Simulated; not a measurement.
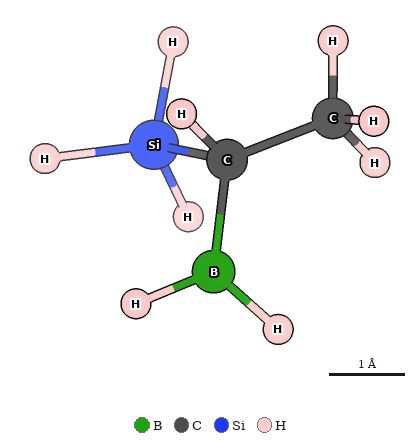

The input geometry (ball-and-stick view, seen at a tilt). Bond lengths as drawn: B–C 1.53 Å, B–H 1.20 Å, C–C 1.53 Å, C–H 1.09 to 1.10 Å, C–Si 1.91 Å and H–Si 1.48 to 1.49 Å.

**Molecular dynamics of C$_{2}$H$_{9}$BSi**

The run: molecular dynamics of C$_{2}$H$_{9}$BSi. Method and program: RKS revPBE/6-31G*.

The geometry comes from this level: PBE0-D4/def2-TZVP.

**The program's output**
```
Functional definition: revPBE
  name "revPBE"
  cite "Zhang & Yang, Phys. Rev. Lett. 80, 890 (1998) doi:10.1103/PhysRevLett.80.890"
  cite "Perdew, Burke & Ernzerhof, Phys. Rev. Lett. 77, 3865 (1996) doi:10.1103/PhysRevLett.77.3865"
  parameter kappa = 1.245
  parameter beta = 0.06672455060314922
  exchange = pbe_x(kappa = kappa, mu = beta*pi^2/3)
  correlation = pbe_c(beta = beta)
1085 factors; their error is unknown
mean field evaluation 1: about -10763.8761 eV, gradient 5.3e1 eV
mean field evaluation 2: about -10752.4868 eV, gradient 8.2e1 eV
mean field evaluation 4: about -10770.9427 eV, gradient 3.5e0 eV
mean field evaluation 8: about -10770.9745 eV, gradient 4.1e-2 eV
mean field evaluation 16: about -10770.8863 eV, gradient 1.5e-4 eV
mean field -10770.88628506 eV, -395.8227702068 hartree, gradient 2.1e-5 eV, S^2 0.000000; 0 other end points of the search recorded, 0 dependent functions left out
the calculation of the forces begins
reference -10770.88632593 eV, -395.8227717089 hartree; 20, 20 occupied and 62, 62 virtual orbitals, 1085 factors
md step     0: t =     0.00 fs  T =   300.0 K  F+E_penalty+E_count = -10770.88628506 eV  E_kin = 0.426558 eV  conserved = -10770.45972706 eV  (27 SCF iters)
these checks for a lower state are left out or cut short: starts, cluster_reference, orbital_swaps, neighbouring_geometries, increment
1085 factors; their error is unknown
mean field -10770.87562094 eV, -395.8223783079 hartree, gradient 1.8e-5 eV, S^2 0.000000; 0 other end points of the search recorded, 0 dependent functions left out
the calculation of the forces begins
reference -10770.87566204 eV, -395.8223798183 hartree; 20, 20 occupied and 62, 62 virtual orbitals, 1085 factors
md step     1: t =     1.00 fs  T =   293.7 K  F+E_penalty+E_count = -10770.87562094 eV  E_kin = 0.417614 eV  conserved = -10770.45800764 eV  (29 SCF iters)
[... from here on the SCF iterations and repeated set-up lines of each step are left out, up to the last step ...]
md step     2: t =     2.00 fs  T =   229.1 K  F+E_penalty+E_count = -10770.77837007 eV  E_kin = 0.325792 eV  conserved = -10770.45258139 eV  (29 SCF iters)
md step     3: t =     3.00 fs  T =   158.9 K  F+E_penalty+E_count = -10770.67425808 eV  E_kin = 0.225973 eV  conserved = -10770.44830353 eV  (29 SCF iters)
md step     4: t =     4.00 fs  T =   128.1 K  F+E_penalty+E_count = -10770.62953672 eV  E_kin = 0.182187 eV  conserved = -10770.44739810 eV  (29 SCF iters)
md step     5: t =     5.00 fs  T =   146.5 K  F+E_penalty+E_count = -10770.65838139 eV  E_kin = 0.208329 eV  conserved = -10770.45015119 eV  (29 SCF iters)
md step     6: t =     6.00 fs  T =   185.4 K  F+E_penalty+E_count = -10770.71836394 eV  E_kin = 0.263672 eV  conserved = -10770.45487655 eV  (29 SCF iters)
md step     7: t =     7.00 fs  T =   199.6 K  F+E_penalty+E_count = -10770.74061589 eV  E_kin = 0.283755 eV  conserved = -10770.45716512 eV  (29 SCF iters)
md step     8: t =     8.00 fs  T =   171.9 K  F+E_penalty+E_count = -10770.69751145 eV  E_kin = 0.244445 eV  conserved = -10770.45350451 eV  (29 SCF iters)
md step     9: t =     9.00 fs  T =   138.8 K  F+E_penalty+E_count = -10770.64584083 eV  E_kin = 0.197386 eV  conserved = -10770.44902397 eV  (29 SCF iters)
md step    10: t =    10.00 fs  T =   141.3 K  F+E_penalty+E_count = -10770.65072618 eV  E_kin = 0.200924 eV  conserved = -10770.45051071 eV  (29 SCF iters)
md step    11: t =    11.00 fs  T =   169.2 K  F+E_penalty+E_count = -10770.69382162 eV  E_kin = 0.240559 eV  conserved = -10770.45414949 eV  (29 SCF iters)
md step    12: t =    12.00 fs  T =   187.4 K  F+E_penalty+E_count = -10770.72028310 eV  E_kin = 0.266464 eV  conserved = -10770.45493323 eV  (29 SCF iters)
md step    13: t =    13.00 fs  T =   183.7 K  F+E_penalty+E_count = -10770.71309004 eV  E_kin = 0.261256 eV  conserved = -10770.45320401 eV  (29 SCF iters)
md step    14: t =    14.00 fs  T =   172.1 K  F+E_penalty+E_count = -10770.69434657 eV  E_kin = 0.244707 eV  conserved = -10770.45127551 eV  (29 SCF iters)
md step    15: t =    15.00 fs  T =   170.8 K  F+E_penalty+E_count = -10770.69158022 eV  E_kin = 0.242789 eV  conserved = -10770.45070437 eV  (29 SCF iters)
md step    16: t =    16.00 fs  T =   184.4 K  F+E_penalty+E_count = -10770.71207484 eV  E_kin = 0.262258 eV  conserved = -10770.45203874 eV  (29 SCF iters)
md step    17: t =    17.00 fs  T =   198.8 K  F+E_penalty+E_count = -10770.73450769 eV  E_kin = 0.282659 eV  conserved = -10770.45442547 eV  (29 SCF iters)
md step    18: t =    18.00 fs  T =   192.1 K  F+E_penalty+E_count = -10770.72503996 eV  E_kin = 0.273198 eV  conserved = -10770.45480093 eV  (28 SCF iters)
md step    19: t =    19.00 fs  T =   165.4 K  F+E_penalty+E_count = -10770.68303210 eV  E_kin = 0.235141 eV  conserved = -10770.45121846 eV  (29 SCF iters)
md step    20: t =    20.00 fs  T =   151.6 K  F+E_penalty+E_count = -10770.66117117 eV  E_kin = 0.215604 eV  conserved = -10770.44924142 eV  (29 SCF iters)
md step    21: t =    21.00 fs  T =   167.0 K  F+E_penalty+E_count = -10770.68651936 eV  E_kin = 0.237386 eV  conserved = -10770.45317979 eV  (29 SCF iters)
md step    22: t =    22.00 fs  T =   179.7 K  F+E_penalty+E_count = -10770.70690235 eV  E_kin = 0.255547 eV  conserved = -10770.45582833 eV  (29 SCF iters)
md step    23: t =    23.00 fs  T =   165.1 K  F+E_penalty+E_count = -10770.68334126 eV  E_kin = 0.234744 eV  conserved = -10770.45351668 eV  (29 SCF iters)
md step    24: t =    24.00 fs  T =   139.3 K  F+E_penalty+E_count = -10770.64390483 eV  E_kin = 0.198113 eV  conserved = -10770.45112452 eV  (29 SCF iters)
md step    25: t =    25.00 fs  T =   125.2 K  F+E_penalty+E_count = -10770.62323142 eV  E_kin = 0.177993 eV  conserved = -10770.45095189 eV  (29 SCF iters)
md step    26: t =    26.00 fs  T =   127.2 K  F+E_penalty+E_count = -10770.62604534 eV  E_kin = 0.180808 eV  conserved = -10770.45133584 eV  (29 SCF iters)
md step    27: t =    27.00 fs  T =   140.1 K  F+E_penalty+E_count = -10770.64472338 eV  E_kin = 0.199164 eV  conserved = -10770.45208815 eV  (29 SCF iters)
md step    28: t =    28.00 fs  T =   153.2 K  F+E_penalty+E_count = -10770.66456782 eV  E_kin = 0.217880 eV  conserved = -10770.45371229 eV  (29 SCF iters)
md step    29: t =    29.00 fs  T =   151.9 K  F+E_penalty+E_count = -10770.66244318 eV  E_kin = 0.215988 eV  conserved = -10770.45401761 eV  (29 SCF iters)
these checks for a lower state are left out or cut short: starts, cluster_reference, orbital_swaps, neighbouring_geometries, increment
1085 factors; their error is unknown
mean field -10770.63933603 eV, -395.8136949977 hartree, gradient 2.2e-5 eV, S^2 0.000000; 0 other end points of the search recorded, 0 dependent functions left out
the calculation of the forces begins
reference -10770.63937755 eV, -395.8136965232 hartree; 20, 20 occupied and 62, 62 virtual orbitals, 1085 factors
1085 factors; their error is unknown
mean field evaluation 256: about -10770.7296 eV, gradient 1.9e-1 eV
mean field -10770.63933603 eV, -395.8136949977 hartree, gradient 3.1e-5 eV, S^2 0.000000; 1 other end points of the search recorded, 0 dependent functions left out
the calculation of the forces begins
reference -10770.63937755 eV, -395.8136965232 hartree; 20, 20 occupied and 62, 62 virtual orbitals, 1085 factors
md step    30: t =    30.00 fs  T =   138.4 K  F+E_penalty+E_count = -10770.63933603 eV  E_kin = 0.196779 eV  conserved = -10770.45065352 eV  (28 SCF iters)
```

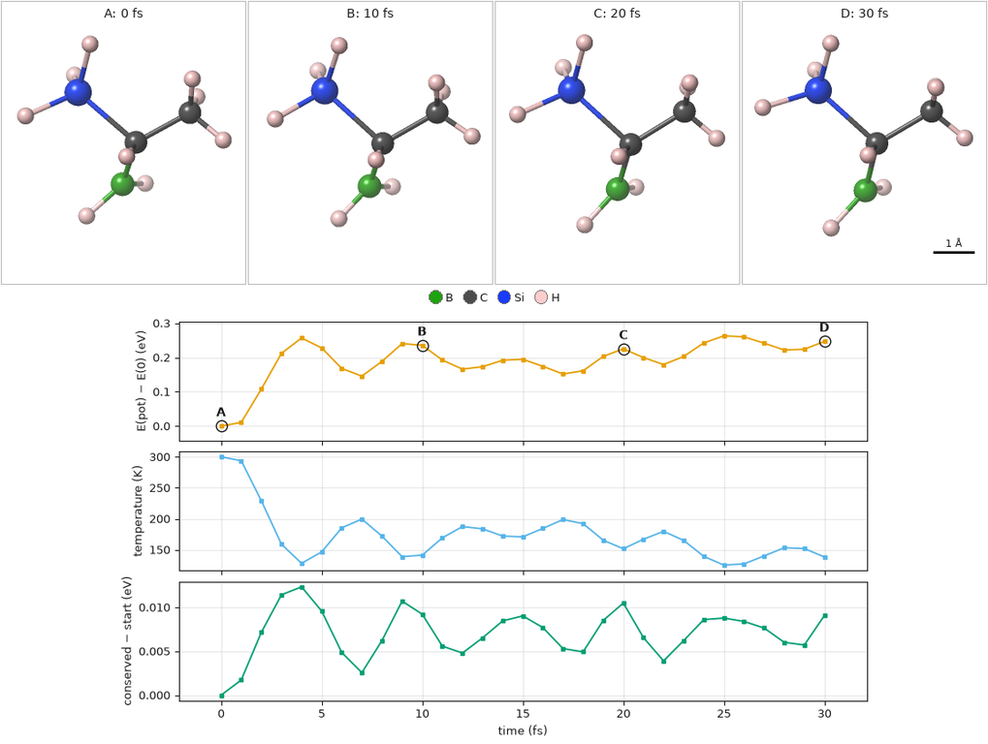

Frames of the molecular dynamics (ball-and-stick, seen at a tilt) above the curves, on which the letters mark them. The trajectory kept here has 31 frames over 30 fs. The temperature starts at 300 K, ranges from 125 to 300 K and averages 159 K over the second half. The potential energy ends 0.247 eV above its first value. The conserved quantity stays within 0.012 eV. After an unweighted best fit of the last frame on the first, the root-mean-square displacement is 0.19 Å, and H5 has moved furthest (0.34 Å).

```
Total energy: -10770.63937755 eV, -395.8136965232 hartree
Atom 0 at    -0.837184     1.209027    -0.942901 Å, force    -0.369858    -0.579511    -0.655218 eV/Å
Atom 1 at     0.315740     0.356141    -0.285369 Å, force    -0.109036    -0.170539     0.045190 eV/Å
Atom 2 at     0.845220     0.654091     1.166418 Å, force    -2.026898    -0.884195    -0.309641 eV/Å
Atom 3 at    -0.284079    -1.522536    -0.313649 Å, force    -0.147973     0.564538     0.167420 eV/Å
Atom 4 at    -0.954208     1.292241    -2.224705 Å, force     0.220304    -0.038374     1.490535 eV/Å
Atom 5 at    -1.756134     1.643309    -0.239455 Å, force     0.489120     0.013953    -0.338079 eV/Å
Atom 6 at     1.184484     0.245186    -0.942671 Å, force     0.349628     0.184775    -0.461213 eV/Å
Atom 7 at     1.028982     1.687212     1.288632 Å, force     0.400938     1.758546     0.026232 eV/Å
Atom 8 at     1.769365     0.136552     1.360238 Å, force     0.551318    -0.638025     0.340206 eV/Å
Atom 9 at     0.053234     0.428081     1.931256 Å, force     0.599995    -0.181760    -0.253239 eV/Å
Atom 10 at    -0.458904    -2.171382    -1.631547 Å, force     0.026577     0.065701    -0.498867 eV/Å
Atom 11 at    -1.564687    -1.697069     0.406685 Å, force    -0.376954     0.028089     0.230166 eV/Å
Atom 12 at     0.716733    -2.329716     0.417961 Å, force     0.392839    -0.123198     0.216507 eV/Å
Dipole moment:     0.231057     0.004246     0.103258 e Å
```

**Trajectory as extended XYZ (Å, eV, eV/Å), 8 of the 31 frames kept, from step=0 to step=30**
```
13
Properties=species:S:1:pos:R:3:forces:R:3 step=0 time_fs=0.0 energy=-10770.88629 temperature=300.0
B    -0.8362    1.0669   -0.8738   -0.2020   0.1108  -0.1281
C     0.3625    0.3275   -0.2796    0.1356   0.0873  -0.0498
C     0.8124    0.6742    1.1392    0.0630  -0.0017   0.1298
Si   -0.2887   -1.4689   -0.3308   -0.1375  -0.1387  -0.0439
H    -1.0481    1.0366   -2.0535   -0.0570   0.0245  -0.2685
H    -1.6294    1.6115   -0.1577   -0.1881   0.1264   0.1375
H     1.2042    0.2576   -0.9814    0.2973   0.0073  -0.2366
H     1.2555    1.6726    1.1710    0.1676   0.3697   0.0220
H     1.5549   -0.0281    1.5272    0.2857  -0.2222   0.1750
H    -0.0359    0.6775    1.8287   -0.2757   0.0190   0.2639
H    -0.3979   -1.9654   -1.7258   -0.0207  -0.1283  -0.2522
H    -1.6159   -1.5895    0.3306   -0.2357  -0.0659   0.1193
H     0.6829   -2.3072    0.4207    0.1676  -0.1881   0.1318
13
Properties=species:S:1:pos:R:3:forces:R:3 step=4 time_fs=4.0 energy=-10770.62954 temperature=128.1
B    -0.8355    1.0754   -0.8737   -0.6877   0.7404  -1.5769
C     0.3598    0.3326   -0.2901    0.8225   0.3599  -0.2269
C     0.8075    0.6723    1.1375    1.6596   0.7159   0.6564
Si   -0.2938   -1.4793   -0.3214   -0.2426  -0.5322  -0.1134
H    -0.9874    1.0861   -2.1565   -0.0151  -0.0056   1.4869
H    -1.6415    1.6628   -0.1530    0.1871  -0.3046  -0.3159
H     1.2447    0.3306   -1.0005   -0.6654  -0.2386   0.3712
H     1.2768    1.7407    1.2565   -0.7233  -1.5382  -0.4156
H     1.6268   -0.0684    1.4343   -0.8628   0.7971   0.1890
H    -0.0441    0.6403    1.8409    0.1727  -0.1620   0.1102
H    -0.3549   -1.9134   -1.7841   -0.0841  -0.0773   0.4918
H    -1.6863   -1.6615    0.3684    0.8662   0.1279  -0.4262
H     0.7609   -2.2913    0.4358   -0.4272   0.1174  -0.2306
13
Properties=species:S:1:pos:R:3:forces:R:3 step=9 time_fs=9.0 energy=-10770.64584 temperature=138.8
B    -0.8447    1.0990   -0.8982    0.5586   0.2509   1.0140
C     0.3656    0.3456   -0.3037   -1.0337   0.4495   1.0266
C     0.8203    0.6762    1.1444   -1.5849  -1.6358  -0.3961
Si   -0.3010   -1.4955   -0.3109    0.8511   0.3847  -0.6097
H    -0.9257    1.1475   -2.0519   -0.3924   0.0253  -1.3543
H    -1.6335    1.6731   -0.1984   -0.2844  -0.0567   0.1144
H     1.2067    0.3701   -0.9857    0.5601  -0.3588  -0.5757
H     1.2057    1.6360    1.2895    0.7262   2.2049  -0.0651
H     1.6020   -0.0133    1.3796    0.8832  -0.7696   0.7653
H    -0.0141    0.5627    1.8696    0.1926  -0.1005  -0.0962
H    -0.3209   -1.8715   -1.7676   -0.1693  -0.3063   0.1365
H    -1.6224   -1.7269    0.3408   -0.1200   0.0681   0.0611
H     0.7783   -2.2564    0.4140   -0.1871  -0.1558  -0.0209
13
Properties=species:S:1:pos:R:3:forces:R:3 step=13 time_fs=13.0 energy=-10770.71309 temperature=183.7
B    -0.8462    1.1232   -0.9098    0.5452   0.0754   0.0736
C     0.3607    0.3620   -0.3037   -0.1342  -0.0567   0.1514
C     0.8200    0.6657    1.1479    1.5385   0.5702  -0.0083
Si   -0.3023   -1.5065   -0.3059    1.1939   1.1214  -0.7996
H    -0.9322    1.1984   -2.1024   -0.1946  -0.0664  -0.2900
H    -1.6634    1.6646   -0.2261   -0.3137   0.0349   0.2243
H     1.2205    0.3426   -1.0301   -0.3885  -0.2261   0.4033
H     1.2042    1.7483    1.2851   -0.5221  -1.3216  -0.2123
H     1.6601   -0.0318    1.4407   -0.3812   0.5950  -0.1555
H     0.0386    0.4835    1.8829   -0.5272   0.1465   0.2883
H    -0.3210   -1.8866   -1.7271   -0.1665  -0.4198  -0.4723
H    -1.5769   -1.7671    0.3220   -0.9605  -0.0390   0.4955
H     0.7581   -2.2509    0.3906    0.3110  -0.4138   0.3016
13
Properties=species:S:1:pos:R:3:forces:R:3 step=17 time_fs=17.0 energy=-10770.73451 temperature=198.8
B    -0.8411    1.1490   -0.9194   -0.4991   0.2882  -1.0060
C     0.3528    0.3775   -0.3005   -0.0748  -0.7351   0.0925
C     0.8330    0.6588    1.1519   -0.0325  -0.0390   0.6800
Si   -0.2979   -1.5123   -0.3050   -0.0029   0.3473  -0.3468
H    -0.9674    1.2394   -2.2012    0.1509  -0.1867   1.4735
H    -1.7302    1.6560   -0.2282    0.4091  -0.2275  -0.2466
H     1.1950    0.2823   -1.0306   -0.1384   0.0313   0.3084
H     1.1481    1.7269    1.2557   -0.1668  -0.4418   0.1235
H     1.6851    0.0129    1.4879   -0.1806   0.3104  -0.4681
H     0.0363    0.4293    1.9183    0.2790   0.4866  -0.5633
H    -0.3459   -1.9604   -1.7412   -0.0918  -0.1170   0.1068
H    -1.6440   -1.8069    0.3622    0.4381   0.2630  -0.1681
H     0.7722   -2.2988    0.4045   -0.0901   0.0205   0.0142
13
Properties=species:S:1:pos:R:3:forces:R:3 step=21 time_fs=21.0 energy=-10770.68652 temperature=167.0
B    -0.8414    1.1779   -0.9401   -0.1207  -0.4429   0.8928
C     0.3428    0.3842   -0.2955   -0.6398  -0.9301   0.4312
C     0.8450    0.6500    1.1617   -1.4101  -0.4390  -0.7108
Si   -0.2930   -1.5159   -0.3062   -0.3664  -0.1978  -0.1851
H    -0.9840    1.2554   -2.1188    0.1213  -0.0225  -0.4810
H    -1.7471    1.6203   -0.2576    0.2234   0.0700   0.0318
H     1.1598    0.2237   -0.9952    0.6796   0.1566  -0.3934
H     1.0748    1.6797    1.2447    0.4460   1.6096   0.2860
H     1.7028    0.0901    1.4763    0.9147  -0.7182  -0.0367
H     0.0560    0.4384    1.8913   -0.2945   0.0328   0.2108
H    -0.3844   -2.0523   -1.7426    0.0166   0.2027   0.4979
H    -1.6606   -1.8101    0.3846    0.7797   0.3222  -0.3291
H     0.7752   -2.3456    0.4218   -0.3497   0.3567  -0.2144
13
Properties=species:S:1:pos:R:3:forces:R:3 step=26 time_fs=26.0 energy=-10770.62605 temperature=127.2
B    -0.8420    1.2038   -0.9479    0.4143  -1.0559   0.4817
C     0.3239    0.3755   -0.2856    0.7221  -0.9010  -0.7214
C     0.8447    0.6403    1.1650    0.3259   1.8344   0.1344
Si   -0.2888   -1.5211   -0.3093    0.3772   0.5626  -0.3625
H    -0.9816    1.2722   -2.1346    0.1779   0.0353  -0.2978
H    -1.7391    1.6000   -0.2746   -0.2391   0.4071   0.3635
H     1.2010    0.1956   -0.9886   -0.5097   0.4773   0.3999
H     1.0475    1.7876    1.2758   -0.0502  -1.6336  -0.1265
H     1.8153    0.0990    1.4299   -1.1833   0.3853  -0.2498
H     0.0321    0.4536    1.9003    0.4082  -0.2231   0.0461
H    -0.4296   -2.1300   -1.6623    0.0433   0.1034  -0.3003
H    -1.5585   -1.7537    0.3648   -0.7783   0.0177   0.4754
H     0.7232   -2.3407    0.4096    0.2918  -0.0097   0.1573
13
Properties=species:S:1:pos:R:3:forces:R:3 step=30 time_fs=30.0 energy=-10770.63934 temperature=138.4
B    -0.8372    1.2090   -0.9429   -0.3699  -0.5795  -0.6552
C     0.3157    0.3561   -0.2854   -0.1090  -0.1705   0.0452
C     0.8452    0.6541    1.1664   -2.0269  -0.8842  -0.3096
Si   -0.2841   -1.5225   -0.3136   -0.1480   0.5645   0.1674
H    -0.9542    1.2922   -2.2247    0.2203  -0.0384   1.4905
H    -1.7561    1.6433   -0.2395    0.4891   0.0140  -0.3381
H     1.1845    0.2452   -0.9427    0.3496   0.1848  -0.4612
H     1.0290    1.6872    1.2886    0.4009   1.7585   0.0262
H     1.7694    0.1366    1.3602    0.5513  -0.6380   0.3402
H     0.0532    0.4281    1.9313    0.6000  -0.1818  -0.2532
H    -0.4589   -2.1714   -1.6315    0.0266   0.0657  -0.4989
H    -1.5647   -1.6971    0.4067   -0.3770   0.0281   0.2302
H     0.7167   -2.3297    0.4180    0.3928  -0.1232   0.2165
```

This output came from the following input.

**The input**
```yaml
crystal:
  periodic: [false, false, false]
  atoms:
    - {symbol: B, position_ang: [-0.836197, 1.066894, -0.873820]}
    - {symbol: C, position_ang: [0.362465, 0.327483, -0.279591]}
    - {symbol: C, position_ang: [0.812432, 0.674206, 1.139213]}
    - {symbol: Si, position_ang: [-0.288675, -1.468880, -0.330840]}
    - {symbol: H, position_ang: [-1.048083, 1.036580, -2.053474]}
    - {symbol: H, position_ang: [-1.629424, 1.611529, -0.157693]}
    - {symbol: H, position_ang: [1.204157, 0.257559, -0.981424]}
    - {symbol: H, position_ang: [1.255518, 1.672648, 1.170967]}
    - {symbol: H, position_ang: [1.554899, -0.028132, 1.527212]}
    - {symbol: H, position_ang: [-0.035867, 0.677466, 1.828655]}
    - {symbol: H, position_ang: [-0.397929, -1.965447, -1.725757]}
    - {symbol: H, position_ang: [-1.615889, -1.589498, 0.330640]}
    - {symbol: H, position_ang: [0.682893, -2.307208, 0.420709]}
basis:
  gaussian: {orbitals: "6-31G*"}
hamiltonian: {xc: {name: revPBE}}
md: {timestep: 1 fs, n_steps: 30, ensemble: nvt_nose_hoover, temperature: 300, initial_velocities: maxwell_boltzmann, seed: 654}
```

Launched with:
```bash
dft run in.yaml --threads 4 --pin off --events-out ev --progress --plain --max-ram 10444MiB
```

**Summary**

- outcome: finished
- mean temperature over the second half: 159 K
- trajectory: 30 steps, 30 fs
- ensemble: nvt_nose_hoover
- temperature in the input: 300 K
- time step: 1 fs
- potential energy (last step): −10770.6394 eV
- SCF solution under orbital rotations (last step): stable
- largest force (length of the vector) (last step): 2.233 eV/Å
- dipole moment (last step): 1.22 D
- hardware: 4 threads of INTEL XEON PLATINUM @ 2.10GHz, 23 GiB of memory available, shared host
- wall time: 20 s (CPU time 68 s)
- peak memory: 0.14 GiB

**Remarks**

So short a trajectory is not equilibrated. The mean temperature stays far from the 300 K of the thermostat over the second half: the run isn't equilibrated.

Hardware used: 4 threads of Intel Xeon Platinum 8581C. The machine was shared with other jobs. The program was a development build.
